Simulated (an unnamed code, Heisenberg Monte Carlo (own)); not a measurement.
# YCoC: checking a spin model with pencil and paper

Task: from a short table of exchange couplings for YCoC, derive the molecular field and what follows from it.

Calculated with the unnamed code; PBE; plane-wave spin-polarised DFT, collinear, default PAW files, exchange couplings from one run's states.

In doubt: couplings from runs with rigid moments are approximate, which bears on exchange couplings and what follows from them.

## 1. The structure

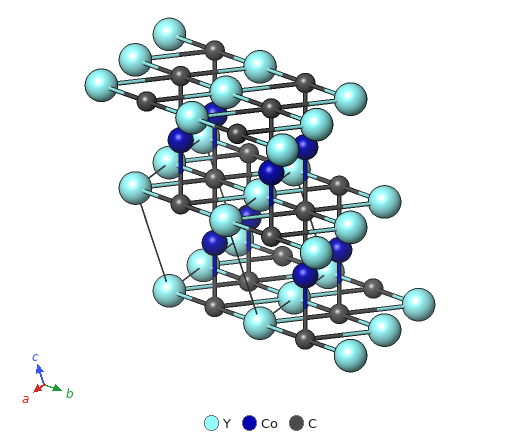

The cell as given, slightly off an axis (yttrium light teal, cobalt blue, carbon dark grey). 1×2×2 cells are drawn. Some periodic images of atoms are drawn too.

## 2. Given

The input, input.yaml:

```yaml
crystal:
  lattice:
    - [7.135866, 0.0, 0.0]
    - [3.567933, 3.567933, 0.0]
    - [3.567933, 0.0, 3.619114]
  atoms:
    - { symbol: "Y", position: [0.0, 0.0, 0.0] }
    - { symbol: "Y", position: [0.5, 0.0, 0.0] }
    - { symbol: Co, position: [0.75, 0.5, 0.5], spin: 0.6 }
    - { symbol: Co, position: [0.25, 0.5, 0.5], spin: -0.6 }
    - { symbol: C, position: [0.0, 0.5, 0.0] }
    - { symbol: C, position: [0.5, 0.5, 0.0] }
magnetization:
  spin_polarized: true
kpoints:
  mp_grid: { grid: [5, 10, 10] }
  band_path:
    path:
      - [0.0, 0.0, 0.0]
      - [1.0, 0.5, 0.5]
      - [1.0, 0.5, 0.75]
      - [0.5, 0.0, 0.5]
      - [0.0, 0.0, 0.0]
      - [0.0, 0.0, 0.5]
      - [0.2570209315, 0.0, 0.6285104657]
    npoints: 11
hamiltonian:
  xc: pbe
scf:
  occupations: { method: fermi_dirac, width: 0.1 }
  lower_state_search: "off"
output:
  write_bands: true
  eigenstates:
    nscf_kmesh: { grid: [6, 12, 12] }
    top_band: c48
    exchange_couplings: { magnetic: [{ species: Co }] }
checkpoint:
  read: ground.run
```

Launch:

```sh
$ dft run input.yaml --threads 2 --pin off --max-ram 5120MiB --backend cpu --events-out ev --progress --plain --runs-dir out
```

Numbers of over 12 decimals in the logs are rounded to 6 here.

Log:

```text
[...]
k-point 0 ↑: bands = [... 28 lower, 11.3727, 11.4457, 11.7153, 11.7153, 11.8045, 12.6593, 13.0642, 13.7098, ... 4 higher]
  k-point 1 ↑: bands = [... 28 lower, 11.3680, 11.4490, 11.8071, 12.0919, 12.0919, 12.6432, 13.6325, 13.6592, ... 4 higher]
  k-point 2 ↑: bands = [... 28 lower, 11.2959, 11.4647, 11.8173, 12.5358, 12.7706, 12.7706, 13.5139, 14.3279, ... 4 higher]
  k-point 62 ↓: bands = [... 28 lower, 10.9368, 11.0605, 11.3236, 11.7289, 12.9619, 13.2357, 13.2372, 13.6907, ... 4 higher]
[key lines of the parts left out:]
SCF converged after 3 iterations
Magnetization: -0.0000 μB (32.0000 up, 32.0000 down)
Free energy (F): -18453.280064 eV
Fermi energy:    12.173627 eV
```

It took 29 min on 2 threads of Arm Neoverse V2, shared host; peak memory 2.4 GiB.

This run about the antiferromagnetic state, at constrained moments, gave the couplings below. The convention is E = −Σ J_ij e_i·e_j over ordered pairs of unit vectors, so every pair counts twice and J > 0 favours parallel moments. The Co atoms that carry the moments see the same couplings, so one of them stands for all; s is +1 for neighbours whose moment is parallel in this state and −1 for opposed ones.

```csv
distance (Å),neighbours z,s,J (meV)
3.57,4,-1,3.18
3.62,2,-1,-9.38
5.05,4,+1,0.0217
5.08,8,+1,1.59
6.21,8,-1,-0.101
7.14,4,+1,0.0809
7.24,2,+1,1.93
7.98,8,-1,-0.0115
8.00,8,-1,0.0605
8.07,8,-1,-0.398
8.76,16,+1,-0.0148
8.82,8,+1,-0.0181
10.09,4,+1,-0.00835
10.16,8,+1,0.085
```

Shells beyond 10.16 Å are left out: from this cut on the running sum stays, over the next shells, within 2.5 % of the sum out to 11.8 Å, so closeness to the program's value is partly built in; the exercise shows the formula.

## 3. Mean-field temperature

Replace the neighbours of one spin by their thermal mean, ⟨e_j⟩ = s_j m ẑ. Since each pair enters the energy twice, the spin feels E = −h e_z with h = 2 J₀ m and J₀ = Σ z s J. A classical unit vector in this field has m = L(h/k_BT), and the Langevin function starts as L(x) ≈ x/3. A solution with m ≠ 0 first appears where 2 J₀/(3 k_BT) = 1.

| distance (Å) | z × s × J | term (meV) | running J₀ (meV) | 2 J₀/3k_B (K) |
| --- | --- | --- | --- | --- |
| 3.57 | 4 × (-1) × (3.18) | -12.7 | -12.7 | -98.4 |
| 3.62 | 2 × (-1) × (-9.38) | 18.8 | 6.04 | 46.7 |
| 5.05 | 4 × (+1) × (0.0217) | 0.0868 | 6.13 | 47.4 |
| 5.08 | 8 × (+1) × (1.59) | 12.7 | 18.8 | 146 |
| 6.21 | 8 × (-1) × (-0.101) | 0.808 | 19.7 | 152 |
| 7.14 | 4 × (+1) × (0.0809) | 0.324 | 20.0 | 155 |
| 7.24 | 2 × (+1) × (1.93) | 3.86 | 23.8 | 184 |
| 7.98 | 8 × (-1) × (-0.0115) | 0.092 | 23.9 | 185 |
| 8.00 | 8 × (-1) × (0.0605) | -0.484 | 23.4 | 181 |
| 8.07 | 8 × (-1) × (-0.398) | 3.18 | 26.6 | 206 |
| 8.76 | 16 × (+1) × (-0.0148) | -0.237 | 26.4 | 204 |
| 8.82 | 8 × (+1) × (-0.0181) | -0.145 | 26.2 | 203 |
| 10.09 | 4 × (+1) × (-0.00835) | -0.0334 | 26.2 | 203 |
| 10.16 | 8 × (+1) × (0.085) | 0.68 | 26.9 | 208 |

With k_B = 0.08617 meV/K: T = 2 × 26.90 / (3 × 0.08617) = 208 K. The program, summing all shells, gives 213 K.

## 4. Energies of other orders

The energy of a collinear order is −Σ z s J a spin, with the signs s of that order. Summed by program over every pair out to 11.8 Å, against the free energies of self-consistent runs at a smearing of 0.1 eV (meV a magnetic atom, above «antiferro q=(1/2,1/2,1/2) +−»; q in fractions of the reciprocal vectors of the smallest cell):

| typed order | from the couplings | self-consistent | largest moment (μB) |
| --- | --- | --- | --- |
| antiferro q=(0,0,1/2) +− | 5.75 | 3.20 | 0.50 |
| antiferro q=(0,1/2,1/2) +− | 4.81 | 3.36 | 0.51 |

## 5. Summary of results

| Quantity | Value |
| --- | --- |
| J₀ from the table | 26.9 meV |
| mean-field temperature by hand | 208 K |
| mean-field temperature of the program | 213 K |

What this shows: The table gives J₀ = 26.9 meV and a mean-field temperature of 208 K, 2.4 % from the program's value. Summed by distance, the neighbours at 3.62 Å support the order most, with 18.8 meV. The negative terms, 5 of 14, work against the order and lower J₀ by 13.6 meV together. The couplings miss the energies of the other orders by up to 80 %; leaving out the last 1 Å of pairs moves the sums by up to 0.297 meV. Fluctuations lower the estimate: 113 K by Tyablikov, 109 K by Monte Carlo (own code), smoothed heat-capacity peak and 117 K by its susceptibility peak, against 213 K in mean field.

**Limits.** In sibling runs with other settings (the kind of rotation; 1 of 1 at rigid moments) this order has 193 K in mean field. This exercise is set only for crystals whose listed pairs give the program's mean-field value within 4 %, so that agreement is no test of the method. Temperatures are for classical spins of fixed length. Moments collapsed or turned in other starts, so a Heisenberg model is a rough guide here. The cell is a computed entry of a database, at its computed volume; whether it is the phase that this substance takes at low temperature was not checked, so the results belong to this structure alone. The program's own search for lower states was off in the run that this rests on.

[Logs and program files are shortened in this print: banners, set-up blocks, solver, clock and traceback lines can be left out without a mark of their own.]

[Logs are printed without paths, hosts, clocks, repeated set-up lines and the standing remarks that a program may print on its own settings, such as how far it seeks lower states.]

[Hosts, paths, dates, database ids (printed as entryN), source tags and the programs' standing remarks are cut or masked in the printed files.]

[Where a cell is said to come from a database of computed structures, the database is the Materials Project.]
